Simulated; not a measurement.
# Nb₃CrS₆: which moments are parallel?

Nb₃CrS₆ in the hexagonal space group P6₃22. Collinear spins, PBEsol+U. Arrows show the moments; their direction in space is only a way to draw them. Other atoms are drawn small. Thin lines mark a cell that repeats in the calculation.

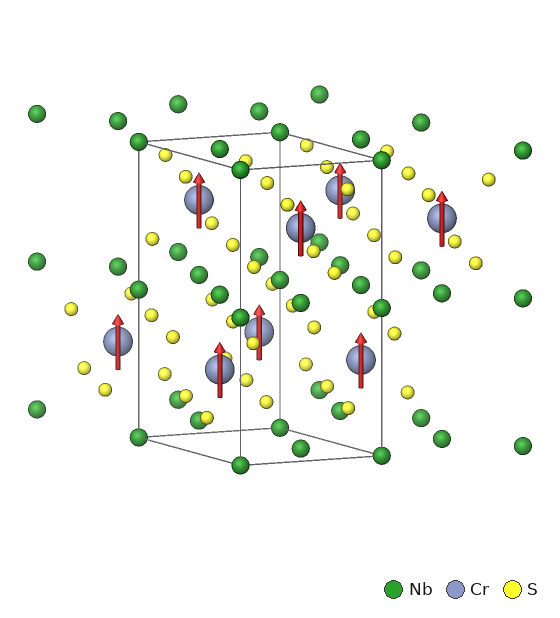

The Cr atoms carry 3.14 μB each, as the program attributes them to the atoms. All Cr moments point the same way: the order is ferromagnetic. Whether this order is the lowest in energy takes runs of other orders to tell.

The run (SCF, PBEsol+U, spin-polarised, Nb3CrS6, 20 atoms, k-mesh 6×6×2, cutoff 420 eV) took 2.8 s on 1 × NVIDIA GB200 (shared by up to 2 runs) with 32 threads of Arm Neoverse V2, shared host.
